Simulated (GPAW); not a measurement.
**Dielectric function and optical constants of HfC**

Aim: the dielectric function of HfC, and the optical constants that follow from it. The cell comes from an older database entry, whose edges can differ from later determinations, mostly by under a per cent.

Main program and level: GPAW 26.7.0; DFT, LDA, plane-wave PAW (GPAW data sets), scalar-relativistic, RPA, optical limit.

The database entry behind the starting cell differs from later determinations by our own check (about 0.2 % long), so it need not match the best structure at ambient conditions.

### Step 1. The starting structure

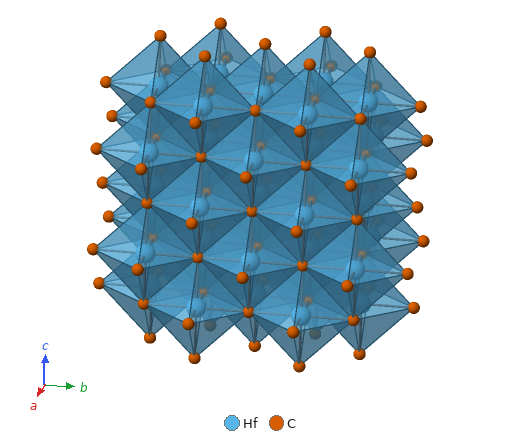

The cell as given, slightly off an axis (hafnium blue, carbon orange). 1×2×2 cells are drawn. This picture shows the conventional cell, with its axes. Some periodic images of atoms are drawn too.

### Step 2. Ground state

First the ground state: is it a metal or has it a gap?

This step: DFT, LDA, plane-wave PAW (GPAW data sets), scalar-relativistic, ground state (GPAW 26.7.0).

File gs.py:

```python
from ase import Atoms
from ase.dft.bandgap import bandgap
from gpaw import GPAW, PW, FermiDirac

atoms = Atoms(['Hf', 'C'],
              cell=[[0.000000000000, 2.325000000000, 2.325000000000],
                    [2.325000000000, 0.000000000000, 2.325000000000],
                    [2.325000000000, 2.325000000000, 0.000000000000]],
              scaled_positions=[[0.500000000000, 0.500000000000, 0.500000000000],
                                [0.000000000000, 0.000000000000, 0.000000000000]],
              pbc=[True, True, True])
atoms.calc = GPAW(mode=PW(450), xc='LDA', kpts={'size': (8, 8, 8), 'gamma': True},
                  occupations=FermiDirac(0.05), maxiter=150, txt='gs.txt')
print('energy (eV)', atoms.get_potential_energy())
print('Fermi level (eV)', atoms.calc.get_fermi_level())
print('valence electrons', atoms.calc.get_number_of_electrons())
print('gap (eV)', bandgap(atoms.calc, output=None)[0])
print('direct gap (eV)', bandgap(atoms.calc, direct=True, output=None)[0])
atoms.calc.write('gs.gpw')
```

Run with:

```console
$ OMP_NUM_THREADS=1 python gs.py
```

Numbers of over 12 decimals in the logs are rounded to 6 here.

Output:

```text
__  _  _
 | _ |_)|_||  |
 |__||  | ||/\| - 26.7.0

Versions:
  Python: 3.12.14
  ASE:    3.29.0
  Numpy:  2.5.5
  Scipy:  1.18.1
  Libxc:  7.0.0

Input parameters:
  mode=PW(ecut=450.000000),
  kpts=MonkhorstPack(size=(8, 8, 8), gamma=True),
  maxiter=150,
  occupations=Occupations(name='fermi-dirac', width=0.05, fixmagmom=False),
  xc=XC(name='LDA')

Diagonalizing LCAO Hamiltonian
Converting LCAO to pw mode

               Hf

       C

Atoms  # Å, Bohr magnetons
|   | symbol |        x |        y |        z |    initial magnetic moments |
| 0 |     Hf | 2.325000 | 2.325000 | 2.325000 | ( 0.0000,  0.0000,  0.0000) |
| 1 |      C | 0.000000 | 0.000000 | 0.000000 | ( 0.0000,  0.0000,  0.0000) |

Unit cell  # Å
| periodic |        x |        y |        z |  lengths |    angles |
|      yes | 0.000000 | 2.325000 | 2.325000 | 3.288047 | 60.000000 |
|      yes | 2.325000 | 0.000000 | 2.325000 | 3.288047 | 60.000000 |
|      yes | 2.325000 | 2.325000 | 0.000000 | 3.288047 | 60.000000 |

Number of symmetries: 48
Symmetry operations  # r_c * U_cc + t_c -> r_c
|    | kind |            matrix            |
|  0 |  σ   |  1, 0, 0,  1, 0,-1,  1,-1, 0 |
|  1 |  C2  |  1, 0, 0,  1,-1, 0,  1, 0,-1 |
|  2 |  E   |  1, 0, 0,  0, 1, 0,  0, 0, 1 |
|  3 |  σ   |  1, 0, 0,  0, 0, 1,  0, 1, 0 |
|  4 |  C4  |  1, 0,-1,  1, 0, 0,  1,-1, 0 |
|  5 |  S6  |  1, 0,-1,  1,-1, 0,  1, 0, 0 |
|  6 |  σ   |  1, 0,-1,  0, 1,-1,  0, 0,-1 |
|  7 |  C3  |  1, 0,-1,  0, 0,-1,  0, 1,-1 |
|  8 |  S6  |  1,-1, 0,  1, 0, 0,  1, 0,-1 |
|  9 |  C4  |  1,-1, 0,  1, 0,-1,  1, 0, 0 |
| 10 |  C3  |  1,-1, 0,  0,-1, 1,  0,-1, 0 |
| 11 |  σ   |  1,-1, 0,  0,-1, 0,  0,-1, 1 |
| 12 |  σ   |  0, 1, 0,  1, 0, 0,  0, 0, 1 |
| 13 |  C4  |  0, 1, 0,  0, 1,-1, -1, 1, 0 |
| 14 |  C3  |  0, 1, 0,  0, 0, 1,  1, 0, 0 |
| 15 |  S6  |  0, 1, 0, -1, 1, 0,  0, 1,-1 |
| 16 |  C2  |  0, 1,-1,  1, 0,-1,  0, 0,-1 |
| 17 |  σ   |  0, 1,-1,  0, 1, 0, -1, 1, 0 |
| 18 |  S4  |  0, 1,-1,  0, 0,-1,  1, 0,-1 |
| 19 |  C4  |  0, 1,-1, -1, 1, 0,  0, 1, 0 |
| 20 |  C3  |  0, 0, 1,  1, 0, 0,  0, 1, 0 |
| 21 |  σ   |  0, 0, 1,  0, 1, 0,  1, 0, 0 |
| 22 |  S6  |  0, 0, 1,  0,-1, 1, -1, 0, 1 |
| 23 |  C4  |  0, 0, 1, -1, 0, 1,  0,-1, 1 |
| 24 |  S4  |  0, 0,-1,  1, 0,-1,  0, 1,-1 |
| 25 |  C3  |  0, 0,-1,  0, 1,-1,  1, 0,-1 |
| 26 |  C2  |  0, 0,-1,  0,-1, 0, -1, 0, 0 |
| 27 |  S6  |  0, 0,-1, -1, 0, 0,  0,-1, 0 |
| 28 |  S4  |  0,-1, 1,  1,-1, 0,  0,-1, 0 |
| 29 |  C4  |  0,-1, 1,  0, 0, 1, -1, 0, 1 |
| 30 |  C2  |  0,-1, 1,  0,-1, 0,  1,-1, 0 |
| 31 |  σ   |  0,-1, 1, -1, 0, 1,  0, 0, 1 |
| 32 |  C3  |  0,-1, 0,  1,-1, 0,  0,-1, 1 |
| 33 |  S6  |  0,-1, 0,  0, 0,-1, -1, 0, 0 |
| 34 |  S4  |  0,-1, 0,  0,-1, 1,  1,-1, 0 |
| 35 |  C2  |  0,-1, 0, -1, 0, 0,  0, 0,-1 |
| 36 |  C2  | -1, 1, 0,  0, 1, 0,  0, 1,-1 |
| 37 |  S6  | -1, 1, 0,  0, 1,-1,  0, 1, 0 |
| 38 |  S4  | -1, 1, 0, -1, 0, 1, -1, 0, 0 |
| 39 |  C3  | -1, 1, 0, -1, 0, 0, -1, 0, 1 |
| 40 |  S6  | -1, 0, 1,  0, 0, 1,  0,-1, 1 |
| 41 |  C2  | -1, 0, 1,  0,-1, 1,  0, 0, 1 |
| 42 |  C3  | -1, 0, 1, -1, 1, 0, -1, 0, 0 |
| 43 |  S4  | -1, 0, 1, -1, 0, 0, -1, 1, 0 |
| 44 |  C2  | -1, 0, 0,  0, 0,-1,  0,-1, 0 |
| 45 |  i   | -1, 0, 0,  0,-1, 0,  0, 0,-1 |
| 46 |  σ   | -1, 0, 0, -1, 1, 0, -1, 0, 1 |
| 47 |  C2  | -1, 0, 0, -1, 0, 1, -1, 1, 0 |

BZ-sampling:
  Number of BZ points: 512
  Number of IBZ points: 29

  Monkhorst-Pack size: [8, 8, 8]
  Monkhorst-Pack shift: [0.0625, 0.0625, 0.0625]

K-points  # in reciprocal-cell coordinates
|     |                                coordinates |     weight |
|   0 | (  0.00000000,   0.00000000,   0.00000000) | 0.00195312 |
|   1 | (  0.12500000,   0.12500000,   0.00000000) | 0.01171875 |
|   2 | (  0.12500000,   0.12500000,   0.12500000) | 0.01562500 |
|   3 | (  0.25000000,   0.12500000,   0.12500000) | 0.02343750 |
|   4 | (  0.25000000,   0.25000000,   0.00000000) | 0.01171875 |
|   5 | (  0.25000000,   0.25000000,   0.12500000) | 0.04687500 |
|   6 | (  0.25000000,   0.25000000,   0.25000000) | 0.01562500 |
|   7 | (  0.37500000,   0.25000000,  -0.37500000) | 0.04687500 |
|   8 | (  0.37500000,   0.25000000,   0.12500000) | 0.04687500 |
|   9 | (  0.37500000,   0.25000000,   0.25000000) | 0.04687500 |
| ... |                                            |            |
|  28 | (  0.50000000,   0.50000000,   0.50000000) | 0.00781250 |

Plane wave coefficients: 560
Cutoff: 450.000000 eV

Spin-components: 1 (collinear spins)
Bands:           14
Projectors:      11
Spin-degeneracy: 2
Datatype:        complex128

Parallelization:
  kpt:    1
  domain: 1
  band:   1

Density:
  Valence electrons: 16.0
  Components: 1
  Grid points: [18 18 18]
  Charge: 0.0  # |e|

Potential:
  Grid points: [18 18 18]

species:
  Hf:
    name:    Hafnium
    id:
    Z:       72.0
    valence: 12
    core:    60
    charge:  0.0  # [|e|]
    compensation charges:
      type: gauss
      rc: 0.41  # [Å]
      lmax: 2
    cutoffs:
      filter: 2.36  # [Å]
      core: 4.02  # [Å]
    projectors
    | kind |    occ | energy [eV] | rcut [Å] |
    |   5s |  2.000 |     -66.988 |    1.397 |
    |   6s |  2.000 |      -5.250 |    1.397 |
    |   5p |  6.000 |     -35.740 |    1.307 |
    |   6p |  0.000 |      -1.470 |    1.307 |
    |   5d |  2.000 |      -2.880 |    1.334 |
    |    d |        |      24.331 |    1.334 |

    Using partial waves for Hf as LCAO basis

  C:
    name:    Carbon
    id:
    Z:       6.0
    valence: 4
    core:    2
    charge:  0.0  # [|e|]
    compensation charges:
      type: gauss
      rc: 0.20  # [Å]
      lmax: 2
    cutoffs:
      filter: 1.14  # [Å]
      core: 1.14  # [Å]
    projectors
    | kind |    occ | energy [eV] | rcut [Å] |
    |   2s |  2.000 |     -13.639 |    0.635 |
    |   2p |  2.000 |      -5.414 |    0.635 |
    |    s |        |      13.573 |    0.635 |
    |    p |        |      21.797 |    0.635 |
    |    d |        |       0.000 |    0.635 |

    Using partial waves for C as LCAO basis

Reference energy: -410660.131026  # eV

eigensolver:
  PPCG
  Converge bands: occupied
  niter=2

density mixing:
  MSR1-Mixer
  Pratt-step length: 0.05
  Maximum mixing coefficient: 0.75
  Old densities: 10
  SVD Regularization: 0.005
  Good broyden scale: 1.0
  Trust region scale: 1.0
  Backstep threshold: 4.0
  History deletion threshold: 6.0
  Fourier metric: weight=20.0, sigma=0.015

occupation numbers:
  Fermi-Dirac:
    width: 0.0500  # eV

poisson solver:
  ecut: 3600.000000  # eV

xc functional:
  name: None

convergence criteria:
- Maximum [total energy] change in last 3 cyles: 0.0005 eV / valence electron
- Maximum integral of absolute [dens]ity change: 0.0001 electrons / valence electron
- Maximum integral of absolute [eigenst]ate change: 4e-08 eV^2 / valence electron
maximum number of iterations: 150

SCF iterations
|iter     |      energy | eigst |  dens |
|iter:   1||  -22.324137 | -0.22 |       |
|iter:   2||  -21.727312 | -2.06 | -0.80 |
|iter:   3||  -20.419796 | -1.09 | -0.88 |
|iter:   4||  -20.426753 | -3.03 | -1.59 |
|iter:   5||  -20.433132 | -3.23 | -1.82 |
|iter:   6||  -20.433115c| -5.05 | -3.07 |
|iter:   7||  -20.433115c| -6.24 | -3.59 |
|iter:   8||  -20.433116c| -7.73c| -4.18c|

Converged in 8 steps
SCF loop duration: 5.722 s (0.715 s/step)
Energy contributions relative to reference atoms: (reference = -410660.131026)

Energy contributions:
  Kinetic:          15.866053
  Coulomb:         -16.865116
  Zero:             -0.433084
  External:          0.000000
  Xc:              -18.999629
  Entropy:          -0.002680
  Spinorbit:         0.000000
  ----------------------------
  Free energy:     -20.434456
  Extrapolated:    -20.433116

dipole moment: (-9.235426, -9.235426, -9.235426)  # |e|*Ang

Fermi level: 10.584
Eigenvalues  # (at kpt = [0.000, 0.000, 0.000])
| band index |      eig [eV] | occ [0-2] |
|          0 |       -50.266 |     2.000 |
|          1 |       -18.925 |     2.000 |
|          2 |       -18.925 |     2.000 |
|          3 |       -18.925 |     2.000 |
|          4 |        -1.507 |     2.000 |
|          5 |        11.692 |     0.000 |
|          6 |        11.692 |     0.000 |
|          7 |        11.692 |     0.000 |
|          8 |        11.945 |     0.000 |
|          9 |        11.945 |     0.000 |
|         10 |        11.945 |     0.000 |
|         11 |        13.961 |     0.000 |
|         12 |        13.961 |     0.000 |
|         13 |        17.587 |     0.000 |

No gap
No difference between direct/indirect transitions

--- standard output ---
energy (eV) -20.433116
Fermi level (eV) 10.584403
valence electrons 16.0
gap (eV) 0.0
direct gap (eV) 0.0
```

Elapsed: 8.1 s, on 1 thread of Arm Neoverse V1, shared host; peak memory 0.13 GiB.

This step gave:

| Item | Value |
| --- | --- |
| energy | -20.43 eV |
| Fermi energy | 10.58 eV |
| electrons | 16 |

There are states at the Fermi level within the smearing, so the occupations stay smeared and the carriers get a Drude term.

### Step 3. Bands for the response

The response needs many more empty bands than the density does.

This step: DFT, LDA, plane-wave PAW (GPAW data sets), scalar-relativistic, bands at fixed density (GPAW 26.7.0).

File nscf.py:

```python
from ase.dft.bandgap import bandgap
from gpaw import GPAW, FermiDirac

calc = GPAW('gs.gpw').fixed_density(kpts={'size': (24, 24, 24), 'gamma': True}, nbands=29, convergence={'bands': 23},
                                    occupations=FermiDirac(0.05), txt='nscf.txt')
print('gap (eV)', bandgap(calc, output=None)[0])
print('direct gap (eV)', bandgap(calc, direct=True, output=None)[0])
print('top band over the Fermi level (eV)', min(calc.get_eigenvalues(kpt=k)[22] for k in range(len(calc.get_ibz_k_points()))) - calc.get_fermi_level())
calc.write('full.gpw', mode='all')
```

Run with:

```console
$ OMP_NUM_THREADS=1 python nscf.py
```

Output:

```text
Diagonalizing LCAO Hamiltonian
Converting LCAO to pw mode
convergence criteria:
- Maximum integral of absolute [eigenst]ate change: 4e-08 eV^2 / valence electron
maximum number of iterations: 150

SCF iterations
|iter     |      energy | eigst |  dens |
|iter:   1||             | +2.78 |       |
|iter:   2||             | +0.61 |       |
|iter:   3||             | -1.27 |       |
|iter:   4||             | -3.24 |       |
|iter:   5||             | -5.04 |       |
|iter:   6||             | -6.93 |       |
|iter:   7||             | -7.90c|       |
SCF steps: 7
  __  _  _
 | _ |_)|_||  |
 |__||  | ||/\| - 26.7.0

Versions:
  Python: 3.12.14
  ASE:    3.29.0
  Numpy:  2.5.5
  Scipy:  1.18.1
  Libxc:  7.0.0

Input parameters:
  mode=PW(ecut=450.000000),
  convergence={'bands': 23},
  gpts=array([18, 18, 18]),
  kpts=MonkhorstPack(size=(24, 24, 24), gamma=True),
  maxiter=150,
  nbands=29,
  occupations=Occupations(name='fermi-dirac', width=0.05, fixmagmom=False),
  parallel={},
  xc=XC(name='LDA')

--- standard output ---
gap (eV) 0.0
direct gap (eV) 0.0
top band over the Fermi level (eV) 28.288459
```

Run time: 2.2 min. Hardware: 1 thread; peak memory 0.3 GiB.

### Step 4. Dielectric function, RPA

Local fields let the induced charge screen the field inside the cell, which as a rule lowers ε, most along directions where the density is uneven.

This step: DFT, LDA, plane-wave PAW (GPAW data sets), scalar-relativistic, RPA, optical limit (GPAW 26.7.0).

File df.py:

```python
from gpaw.response.df import DielectricFunction

df = DielectricFunction('full.gpw', frequencies={'type': 'nonlinear', 'domega0': 0.03, 'omega2': 8},
                        ecut=50,
                        eta=0.1,
                        nbands=23,
                        rate=0.03,
                        txt='df.txt')
for direction in ['x']:
    df.get_dielectric_function(xc='RPA', direction=direction, filename=f'df_{direction}.csv')
```

Run with:

```console
$ OMP_NUM_THREADS=1 python df.py
```

Output:

```text
Using integrator: PointIntegrator
NonLinearFrequencyDescriptor(from 0.000 to 93.938 eV, 535 points)
Nonperiodic BCs:  [False False False]
Using integrator: PointIntegrator
NonLinearFrequencyDescriptor(from 0.000 to 93.938 eV, 535 points)
Nonperiodic BCs:  [False False False]
Using integrator: PointIntegrator

Calculating chi0 body with:
    Ground state adapter containing:
    Number of spins: 1
    Number of kpoints: 13824
    Number of irreducible kpoints: 413
    Number of completely occupied states: 5
    Number of partially occupied states: 9

    Linear response parametrization:
    q_c: [0.0, 0.0, 0.0]
    Number of frequency points: 535
    Planewave cutoff: 50.0
    Number of bands: 23
    Number of planewaves: 15
    Broadening (eta): 0.1

Integrating chi0 body.

Symmetries of q_c:
    Direct symmetries (Uq -> q): 48
    Indirect symmetries (TUq -> q): 0
In total 48 allowed symmetries.

413 groups of equivalent kpoints. 97.012442% reduction.

Integral kind: spectral function

Calculating chi0 optical extensions with:
    Ground state adapter containing:
    Number of spins: 1
    Number of kpoints: 13824
    Number of irreducible kpoints: 413
    Number of completely occupied states: 5
    Number of partially occupied states: 9

    Linear response parametrization:
    Number of frequency points: 535
    Planewave cutoff: 50.0
    Number of bands: 23
    Number of planewaves: 15
    Broadening (eta): 0.1
Integrating chi0 head and wings.

Symmetries of q_c:
    Direct symmetries (Uq -> q): 48
    Indirect symmetries (TUq -> q): 0
In total 48 allowed symmetries.

413 groups of equivalent kpoints. 97.012442% reduction.

Integral kind: spectral function wings

Calculating drude chi0 with:
    Number of frequency points:535
    Plasma frequency decay rate: 0.03 eV

    Ground state adapter containing:
    Number of spins: 1
    Number of kpoints: 13824
    Number of irreducible kpoints: 413
    Number of completely occupied states: 5
    Number of partially occupied states: 9

Symmetries of q_c:
    Direct symmetries (Uq -> q): 48
    Indirect symmetries (TUq -> q): 0
In total 48 allowed symmetries.

413 groups of equivalent kpoints. 97.012442% reduction.

Integral kind: intraband
Plasma frequency:
[[3.44+0.j 0.  -0.j 0.  +0.j]
 [0.  -0.j 3.44+0.j 0.  +0.j]
 [0.  -0.j 0.  +0.j 3.44+0.j]]
```

Run time: 37 s. Hardware: 1 thread; peak memory 0.24 GiB.

Read-outs, printed or worked out from the files:

- main peak of the optical conductivity above 1 eV, first axis: 11.14 eV
- centre of weight of the strongest loss peak in the window: 21.80 eV

The Im ε, E ∥ x by photon energy; read off at these points:

```tsv
photon energy (eV)	Im ε, E ∥ x
2.5	9.93
5.0	7.85
7.5	6.27
10.0	5.06
12.5	1.85
15.0	1.10
17.5	1.32
20.0	0.492
22.5	0.537
25.0	0.271
27.5	0.224
```

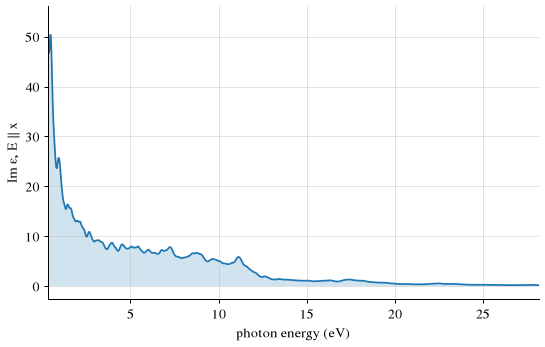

Im ε, E ∥ x against photon energy.

Re ε, E ∥ x against photon energy:

```tsv
photon energy (eV)	Re ε, E ∥ x
2.5	2.90
5.0	2.92
7.5	-0.296
10.0	-1.18
12.5	-2.12
15.0	-0.617
17.5	-0.294
20.0	-0.216
22.5	0.241
25.0	0.389
27.5	0.641
```

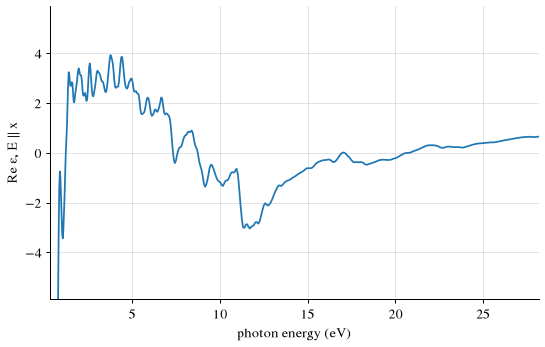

Re ε, E ∥ x, plotted against photon energy. Below 1 eV the curve runs off the scale.

The loss function −Im 1/ε at q → 0, E ∥ x has structure finer than the step of the table below, so its rows give means over 1 eV, whole bins alone (the curve runs from 0.305 to 28.2 eV). Peaks (eV: height): 16.9: 1.05, 21.0: 2.62, 23.9: 2.08.

Table of loss function −Im 1/ε at q → 0, E ∥ x by energy loss; means over each step:

```tsv
energy loss (eV)	loss function −Im 1/ε at q → 0, E ∥ x
1	0.0445
2	0.0745
3	0.0973
4	0.109
5	0.115
6	0.136
7	0.135
8	0.168
9	0.165
10	0.192
11	0.183
12	0.178
13	0.290
14	0.468
15	0.691
16	0.851
17	0.883
18	0.802
19	1.12
20	1.79
21	2.46
22	1.62
23	1.73
24	1.84
25	1.20
26	0.807
27	0.513
```

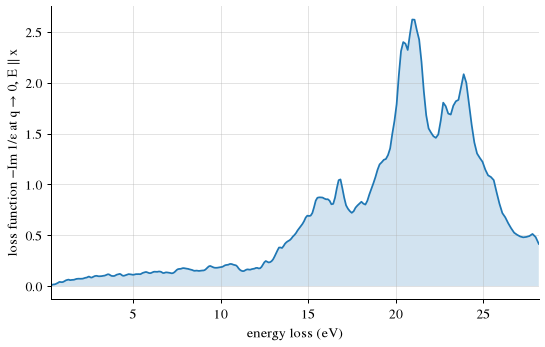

Loss function −Im 1/ε at q → 0, E ∥ x, plotted against energy loss.

The reflectivity at normal incidence, E ∥ x has structure finer than the step of the table below, so its rows give means over 2 eV, whole bins alone (the curve runs from 0.305 to 28.2 eV). Peaks (eV: height): 7.4: 37.6, 12.3: 57.3, 19.8: 32.0.

The reflectivity at normal incidence, E ∥ x by photon energy; means over each step:

```tsv
photon energy (eV)	reflectivity at normal incidence, E ∥ x (%)
2	43.8
4	33.3
6	32.1
8	33.7
10	36.0
12	51.0
14	42.3
16	26.4
18	26.3
20	27.5
22	11.4
24	9.18
26	3.80
```

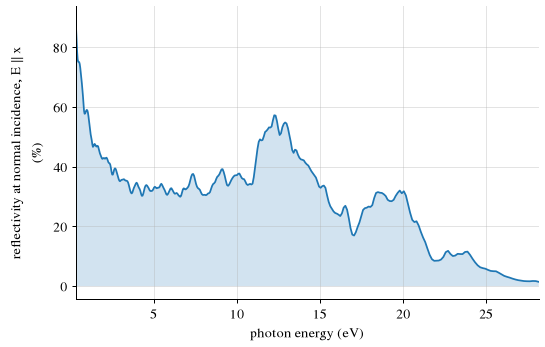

Reflectivity at normal incidence, E ∥ x, plotted against photon energy.

Refractive index n and extinction k against photon energy:

```tsv
photon energy (eV)	n	k
2.5	2.57	1.93
5.0	2.38	1.65
7.5	1.73	1.81
10.0	1.42	1.78
12.5	0.589	1.57
15.0	0.567	0.969
17.5	0.728	0.907
20.0	0.401	0.613
22.5	0.644	0.417
25.0	0.657	0.207
27.5	0.813	0.138
```

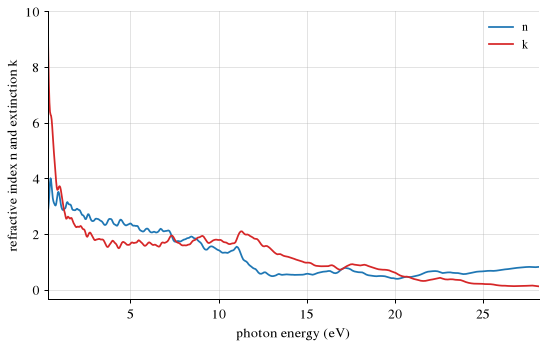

Refractive index n and extinction k against photon energy.

Optical constants at common wavelengths, from n + ik = √ε:

```tsv
wavelength (nm)	n	k	R (%)	1/α
1550	3.16	3.751	59.7	33 nm
1064	2.86	3.071	53.0	28 nm
800	3.06	2.557	46.8	25 nm
450	2.52	2.011	38.7	18 nm
365	2.43	1.803	35.3	16 nm
248	2.38	1.651	32.7	12 nm
193	2.06	1.608	31.0	9.6 nm
```

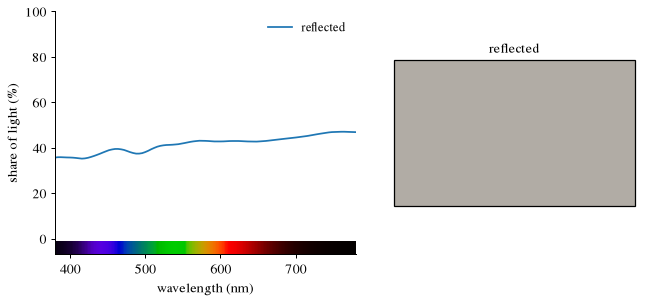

Light reflected across the visible range, with the colour that it makes of daylight (sRGB).

In reflection the computed colour is light grey: x = 0.323, y = 0.340, luminous reflectivity 42 %.

### Step 5. Outcome

* main peak of the optical conductivity above 1 eV, first axis: 11.1 eV
* centre of weight of the strongest loss peak in the window, first axis: 21.8 eV

What this shows: At this level (LDA, RPA) HfC is a metal; it reflects 42 % at 550 nm. In reflection the computed colour is light grey: x = 0.323, y = 0.340, luminous reflectivity 42 %. The carriers' damping of 0.03 eV is typed, not computed; it shapes the response at the lowest energies. Spin-orbit coupling is left out although heavy atoms are present. The sum runs over mesh points, so small or evenly spaced maxima can still be ripples of the mesh. The curves end at 28 eV, about where the summed bands run out. In this version of GPAW the matrix elements of the optical limit are incomplete, which can lower ε − 1 by up to a tenth where first-row anions or d states rule, and shift it by more in d metals. GPAW's carrier term has the form −ωp²/(ω + i·rate)², which damps like twice the rate and fails at low energy, so the curves leave the lowest energies out.

[Machine, clock and banner lines and Python warnings are left out of the logs.]

[Logs are printed without paths, hosts, clocks, repeated set-up lines and the standing remarks that a program may print on its own settings, such as how far it seeks lower states.]

[Hosts, paths, dates, database ids (printed as entryN), source tags and the programs' standing remarks are cut or masked in the printed files.]
